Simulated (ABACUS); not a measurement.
# C: band-structure run

The run: band-structure run of C (2 atoms in the cell). Method and program: Kohn-Sham DFT of a periodic cell, LDA, PseudoDojo NC SR 0.4.1 LDA stringent, no spin polarisation (ABACUS 3.10.1).

The structure derives from an entry of the Crystallography Open Database. It belongs to a series of runs on one base structure; here: bands on the converged density.

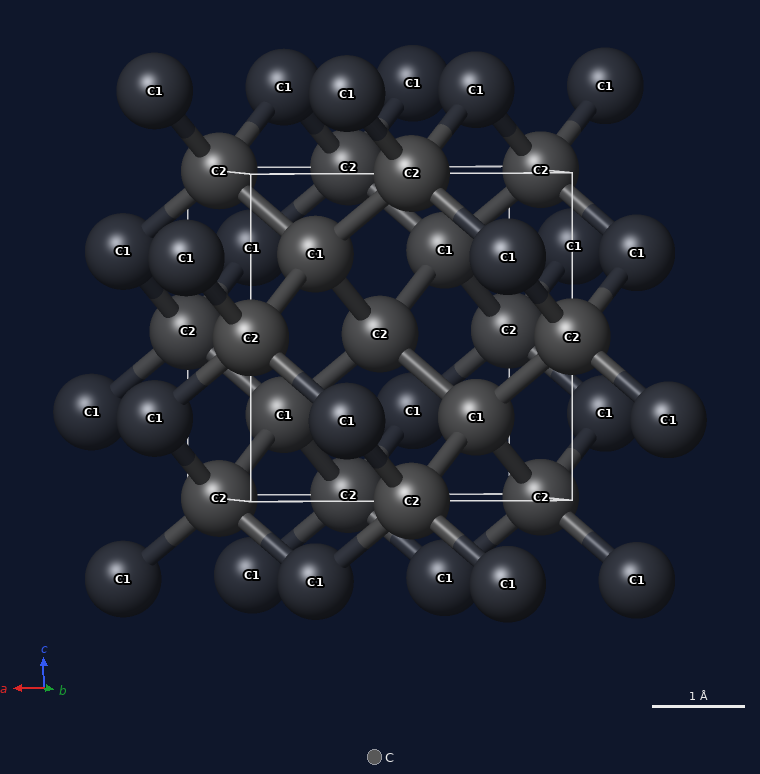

The input geometry (ball-and-stick view of the cell 4 times as large as that of the calculation, set on its symmetry axes, seen at an oblique angle; neighbours outside the cell are drawn fainter; atoms are numbered from 1 in the order of the input). Near neighbours in the crystal (not all of them lie inside the picture): C has 4 C at 1.54 Å.

## The input
```
INPUT_PARAMETERS
suffix              C
calculation         nscf
basis_type          pw
pseudo_dir          ./
symmetry            -1
dft_functional      pz
ecutwfc             82.0
pseudo_rcut         10
nspin               1
nbands              14
ks_solver           dav
smearing_method     fd
smearing_sigma      0.00367493
scf_thr             1e-08
scf_nmax            100
mixing_type         broyden
mixing_beta         0.7
init_chg            file
pw_diag_thr         1e-07
out_band            1
kpar                4
```

## File STRU
```
ATOMIC_SPECIES
C 12.0110 C.upf

LATTICE_CONSTANT
1.8897261246

LATTICE_VECTORS
2.5220660400 0.0000000000 0.0000000000
1.2610330200 2.1841732607 0.0000000000
1.2610330200 0.7280577536 2.0592582985

ATOMIC_POSITIONS
Direct

C
0.0
2
0.7500000000 0.7500000000 0.7500000000 1 1 1
0.5000000000 0.5000000000 0.5000000000 1 1 1
```

## File KPT
```
K_POINTS
12
Line
0.00000000 0.00000000 0.00000000 10 // G
0.50000000 0.00000000 0.50000000 10 // X
0.50000000 0.25000000 0.75000000 10 // W
0.37500000 0.37500000 0.75000000 10 // K
0.00000000 0.00000000 0.00000000 10 // G
0.50000000 0.50000000 0.50000000 10 // L
0.62500000 0.25000000 0.62500000 10 // U
0.50000000 0.25000000 0.75000000 10 // W
0.50000000 0.50000000 0.50000000 10 // L
0.37500000 0.37500000 0.75000000 1 // K
0.62500000 0.25000000 0.62500000 10 // U
0.50000000 0.00000000 0.50000000 1 // X
```

Launched with:
```bash
OMP_NUM_THREADS=1 mpirun -np 4 abacus > log
```

## The program's output
```
ABACUS v3.10.1

               Atomic-orbital Based Ab-initio Computation at UStc

 ------------------------------------------------------------------------------------

 READING GENERAL INFORMATION
                           global_out_dir = OUT.C/
                           global_in_card = INPUT
                               pseudo_dir = ./
                              orbital_dir =
                                    DSIZE = 4
                                    GSIZE = 1

 READING UNITCELL INFORMATION
                                    ntype = 1
                  lattice constant (Bohr) = 1.88973
              lattice constant (Angstrom) = 1

 READING ATOM TYPE 1
                               atom label = C
                      L=0, number of zeta = 1
                      L=1, number of zeta = 1
                      L=2, number of zeta = 1
             number of atom for this type = 2

                        TOTAL ATOM NUMBER = 2
DIRECT COORDINATES
    atom                   x                   y                   z     mag                  vx                  vy                  vz
taud_C1            0.7500000000        0.7500000000        0.7500000000  0.0000        0.0000000000        0.0000000000        0.0000000000
taud_C2            0.5000000000        0.5000000000        0.5000000000  0.0000        0.0000000000        0.0000000000        0.0000000000

                          Volume (Bohr^3) = 76.551
                             Volume (A^3) = 11.3437

 Lattice vectors: (Cartesian coordinate: in unit of a_0)
             +2.52207                  +0                  +0
             +1.26103            +2.18417                  +0
             +1.26103           +0.728058            +2.05926
 Reciprocal vectors: (Cartesian coordinate: in unit of 2 pi/a_0)
              +0.3965            -0.22892           -0.161871
                   -0           +0.457839           -0.161871
                   +0                  -0           +0.485612
 The esolver type has been set to : ksdft_pw

                PAO radial cut off (Bohr) = 10

 Read in pseudopotential file is C.upf
                     pseudopotential type = NC
          exchange-correlation functional = SLAPWNOGXNOGC
                 nonlocal core correction = 1
                        valence electrons = 4
                                     lmax = 1
                           number of zeta = 2
                     number of projectors = 4
                           L of projector = 0
                           L of projector = 0
                           L of projector = 1
                           L of projector = 1
 XC functional updated to : pz
          exchange-correlation functional = PZ
     initial pseudo atomic orbital number = 8

 SETUP THE ELECTRONS NUMBER
             electron number of element C = 4
       total electron number of element C = 8
            AUTOSET number of electrons:  = 8
                           occupied bands = 4
                                   NBANDS = 14
                                   NLOCAL = 18

 SETUP THE PLANE WAVE BASIS
 energy cutoff for charge/potential (unit:Ry) = 328
            fft grid for charge/potential = [ 27, 27, 27 ]
                        fft grid division = [ 1, 1, 1 ]
        big fft grid for charge/potential = [ 27, 27, 27 ]
                                     nbxx = 19683
                                     nrxx = 19683

 SETUP PLANE WAVES FOR CHARGE/POTENTIAL
                    number of plane waves = 7727
                         number of sticks = 511

 PARALLEL PW FOR CHARGE/POTENTIAL
     PROC   COLUMNS(POT)             PW
        1            511           7727
 --------------- sum -------------------
        1            511           7727
                            number of |g| = 128
                                  max |g| = 29.556
                                  min |g| = 0

----------- Double Check Mixing Parameters Begin ------------
mixing_type: broyden
mixing_beta: 0.7
mixing_gg0: 1
mixing_gg0_min: 0.1
mixing_ndim: 8
----------- Double Check Mixing Parameters End ------------

 SETUP K-POINTS
                                    nspin = 1
                                   nkstot = 102
K-POINTS DIRECT COORDINATES
 KPOINTS    DIRECT_X    DIRECT_Y    DIRECT_Z  WEIGHT
       1  0.00000000  0.00000000  0.00000000  1.0000
       2  0.05000000  0.00000000  0.05000000  1.0000
       3  0.10000000  0.00000000  0.10000000  1.0000
       4  0.15000000  0.00000000  0.15000000  1.0000
       5  0.20000000  0.00000000  0.20000000  1.0000
       6  0.25000000  0.00000000  0.25000000  1.0000
       7  0.30000000  0.00000000  0.30000000  1.0000
       8  0.35000000  0.00000000  0.35000000  1.0000
       9  0.40000000  0.00000000  0.40000000  1.0000
      10  0.45000000  0.00000000  0.45000000  1.0000
      11  0.50000000  0.00000000  0.50000000  1.0000
      12  0.50000000  0.02500000  0.52500000  1.0000
      13  0.50000000  0.05000000  0.55000000  1.0000
      14  0.50000000  0.07500000  0.57500000  1.0000
      15  0.50000000  0.10000000  0.60000000  1.0000
      16  0.50000000  0.12500000  0.62500000  1.0000
      17  0.50000000  0.15000000  0.65000000  1.0000
      18  0.50000000  0.17500000  0.67500000  1.0000
      19  0.50000000  0.20000000  0.70000000  1.0000
      20  0.50000000  0.22500000  0.72500000  1.0000
      21  0.50000000  0.25000000  0.75000000  1.0000
      22  0.48750000  0.26250000  0.75000000  1.0000
      23  0.47500000  0.27500000  0.75000000  1.0000
      24  0.46250000  0.28750000  0.75000000  1.0000
      25  0.45000000  0.30000000  0.75000000  1.0000
      26  0.43750000  0.31250000  0.75000000  1.0000
      27  0.42500000  0.32500000  0.75000000  1.0000
      28  0.41250000  0.33750000  0.75000000  1.0000
      29  0.40000000  0.35000000  0.75000000  1.0000
      30  0.38750000  0.36250000  0.75000000  1.0000
[... 72 further k points ...]

           k-point number in this process = 26
       minimum distributed K point number = 25

[... K-POINTS CARTESIAN COORDINATES: 26 rows ...]

[... K-POINTS DIRECT COORDINATES: 26 rows ...]

 SETUP PLANE WAVES FOR WAVE FUNCTIONS
     energy cutoff for wavefunc (unit:Ry) = 82
              fft grid for wave functions = [ 27, 27, 27 ]
                    number of plane waves = 1363
                         number of sticks = 163

 PARALLEL PW FOR WAVE FUNCTIONS
     PROC   COLUMNS(POT)             PW
        1            163           1363
 --------------- sum -------------------
        1            163           1363

 SETUP NONLOCAL PSEUDOPOTENTIALS IN PLANE WAVE BASIS
 C non-local projectors:
 projector 1 L=0
 projector 2 L=0
 projector 3 L=1
 projector 4 L=1
      TOTAL NUMBER OF NONLOCAL PROJECTORS = 16

 Init Non-Local PseudoPotential table :
 Init Non-Local-Pseudopotential done.

                                     npwx = 982

 Make real space PAO into reciprocal space.
       max mesh points in Pseudopotential = 1001
     dq(describe PAO in reciprocal space) = 0.01
                                    max q = 1091

 number of pseudo atomic orbitals for C is 2
WARNING: norm of atomic wavefunction # 2 of atomic type C is 0.999991, renormalized

 -------------------------------------------
 NONSELF-CONSISTENT
 -------------------------------------------
                                 init_chg = file
 try to read charge from file
 Read in the charge density: OUT.C//C-CHARGE-DENSITY.restart

 PW ALGORITHM --------------- ION=   1  ELEC=   1--------------------------------
 k(1/102) Iter steps (avg)=10 threshold=1e-07
 k(2/102) Iter steps (avg)=12 threshold=1e-07
 k(3/102) Iter steps (avg)=10 threshold=1e-07
 k(4/102) Iter steps (avg)=10 threshold=1e-07
 k(5/102) Iter steps (avg)=13 threshold=1e-07
 k(6/102) Iter steps (avg)=15 threshold=1e-07
 k(7/102) Iter steps (avg)=18 threshold=1e-07
 k(8/102) Iter steps (avg)=21 threshold=1e-07
 k(9/102) Iter steps (avg)=32 threshold=1e-07
 k(10/102) Iter steps (avg)=15 threshold=1e-07
 k(11/102) Iter steps (avg)=13 threshold=1e-07
 k(12/102) Iter steps (avg)=13 threshold=1e-07
 k(13/102) Iter steps (avg)=15 threshold=1e-07
 k(14/102) Iter steps (avg)=14 threshold=1e-07
 k(15/102) Iter steps (avg)=15 threshold=1e-07
 k(16/102) Iter steps (avg)=16 threshold=1e-07
 k(17/102) Iter steps (avg)=17 threshold=1e-07
 k(18/102) Iter steps (avg)=19 threshold=1e-07
 k(19/102) Iter steps (avg)=19 threshold=1e-07
 k(20/102) Iter steps (avg)=19 threshold=1e-07
 k(21/102) Iter steps (avg)=20 threshold=1e-07
 k(22/102) Iter steps (avg)=22 threshold=1e-07
 k(23/102) Iter steps (avg)=20 threshold=1e-07
 k(24/102) Iter steps (avg)=19 threshold=1e-07
 k(25/102) Iter steps (avg)=17 threshold=1e-07
 k(26/102) Iter steps (avg)=17 threshold=1e-07
[... levels at 26 k points of this process ...]

 Density error is 0.00000000000
                          Error Threshold = 1.00000000000e-07
----------------------------------------------------------
     Energy           Rydberg                 eV
----------------------------------------------------------
 E_KohnSham     -24.1710191504       -328.8635869124
 E_KS(sigma->0) -24.1710191504       -328.8635869123
 E_Harris       -24.1710191504       -328.8635869124
 E_band         2.4328151567         33.1001483125
 E_one_elec     8.1547071809         110.9504831816
 E_Hartree      1.9122429649         26.0174002827
 E_xc           -8.6632807854        -117.8699820559
 E_Ewald        -25.5746885107       -347.9614883207
 E_entropy(-TS) -0.0000000000        -0.0000000000
 E_descf        0.0000000000         0.0000000000
 E_exx          0.0000000000         0.0000000000
 E_Fermi        1.0501074641         14.2874450239
----------------------------------------------------------

 charge density convergence is achieved
 final etot is -328.86358691 eV
 EFERMI = 14.287445024 eV

 STATE ENERGY(eV) AND OCCUPATIONS    NSPIN == 1
 1/26 kpoint (Cartesian) = 0.0000 0.0000 0.0000 (941 pws)
       1       -8.21599      0.0196078
       2        13.1369      0.0196078
       3        13.1369      0.0196078
       4        13.1369      0.0196078
       5        18.6936    1.05031e-40
       6        18.6936    1.05029e-40
       7        18.6936    1.05028e-40
       8        26.6539        0.00000
       9        32.1209        0.00000
      10        40.1106        0.00000
      11        40.1106        0.00000
      12        40.4986        0.00000
      13        40.4986        0.00000
      14        40.4986        0.00000

 2/26 kpoint (Cartesian) = 0.019825 -0.011446 0.016187 (941 pws)
       1       -8.12376      0.0196078
       2        12.7662      0.0196078
       3        12.7662      0.0196078
       4        12.9183      0.0196078
       5        18.6221    4.38288e-40
       6        19.1411    1.36283e-44
       7        19.1411    1.36281e-44
       8        26.7051        0.00000
       9        32.2786        0.00000
      10        37.3798        0.00000
      11        40.2278        0.00000
      12        40.7156        0.00000
      13        40.7156        0.00000
      14        42.9417        0.00000

 3/26 kpoint (Cartesian) = 0.039650 -0.022892 0.032374 (937 pws)
       1       -7.84750      0.0196078
       2        11.9061      0.0196078
       3        11.9061      0.0196078
       4        12.2947      0.0196078
       5        18.4258    2.22293e-38
       6        20.2293    4.81265e-54
       7        20.2293    4.81254e-54
       8        26.7023        0.00000
       9        32.7239        0.00000
      10        34.8713        0.00000
      11        40.5794        0.00000
      12        41.3623        0.00000
      13        41.3623        0.00000
      14        44.6236        0.00000

 4/26 kpoint (Cartesian) = 0.059475 -0.034338 0.048561 (950 pws)
       1       -7.38855      0.0196078
       2        10.8942      0.0196078
       3        10.8942      0.0196078
       4        11.3394      0.0196078
       5        18.1497    5.56113e-36
       6        21.6137    4.53984e-66
       7        21.6137    4.53932e-66
       8        26.2116        0.00000
       9        33.3093        0.00000
      10        33.3823        0.00000
      11        41.1654        0.00000
      12        42.4223        0.00000
      13        42.4223        0.00000
      14        45.8152        0.00000

 5/26 kpoint (Cartesian) = 0.079300 -0.045784 0.064748 (966 pws)
       1       -6.74931      0.0196078
       2        9.90034      0.0196078
       3        9.90034      0.0196078
       4        10.1282      0.0196078
       5        17.8491    2.27273e-33
       6        23.1143    4.20299e-79
       7        23.1143    4.20299e-79
       8        24.9764        0.00000
       9        32.9188        0.00000
      10        34.1505        0.00000
      11        41.9856        0.00000
      12        43.8521        0.00000
      13        43.8521        0.00000
      14        47.0919        0.00000

 6/26 kpoint (Cartesian) = 0.099125 -0.057230 0.080935 (982 pws)
       1       -5.93350      0.0196078
       2        8.72185      0.0196078
       3        9.00082      0.0196078
       4        9.00082      0.0196078
       5        17.5754    5.41599e-31
       6        23.3647    2.80758e-81
       7        24.6387        0.00000
       8        24.6387        0.00000
       9        33.2690        0.00000
      10        34.9147        0.00000
      11        43.0400        0.00000
      12        45.5294        0.00000
      13        45.5294        0.00000
      14        48.6720        0.00000

[... levels at 20 further k points ...]

 --------------------------------------------
 !FINAL_ETOT_IS -328.8635869123514 eV
 --------------------------------------------

 Output bands in file: OUT.C/BANDS_1.dat
```

## Summary

- outcome: converged
- space group (tolerance 0.01 Å): Fd-3m (227)
- electrons treated: 8
- Fermi energy of the self-consistent step: 16.016 eV
- gap on the band path: 4.14 eV
- hardware: 4 threads of Intel Xeon (Sapphire Rapids), 16 GiB of memory available, shared host
- wall time: 1.9 s (CPU time 7.1 s)
- peak memory: 0.36 GiB
